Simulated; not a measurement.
# Atoms in KTaO₃

KTaO₃ in the cubic space group Pm3̄m; a = 4.055 Å. The picture shows the structure after relaxing cell and atoms with RPBE.

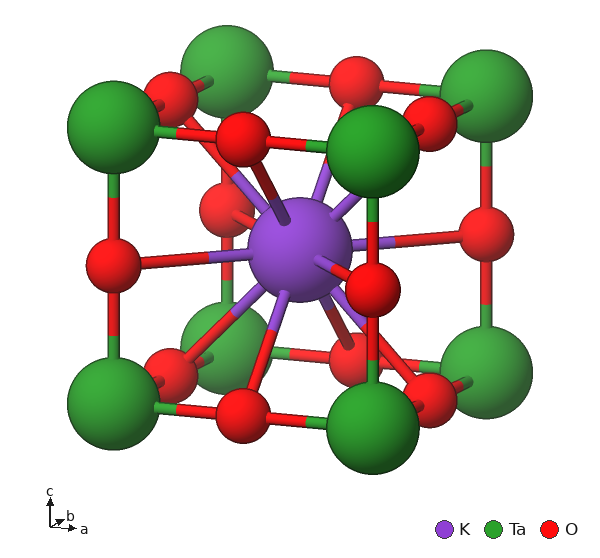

An atom on a face belongs half to this cell, one on an edge a quarter and one at a corner an eighth, since the neighbouring cells share it. That gives:

```
element        place  drawn  share of each  atoms
      K       inside      1              1      1
     Ta  at a corner      8            1/8      1
      O   on an edge     12            1/4      3
```

So the cell holds 1 K, 1 Ta and 3 O, which is one formula unit of KTaO₃.

Its volume is 66.68 Å³ and the atoms in it weigh 268.04 u, so the density is 268.04 × 1.6605 / 66.68 = 6.67 g/cm³.

The run (cell relaxation, RPBE, KTaO3, 5 atoms, k-mesh 6×6×6, cutoff 420 eV) took 1.8 s on 8 threads of Intel Xeon 6975P-C (Granite Rapids), shared host.
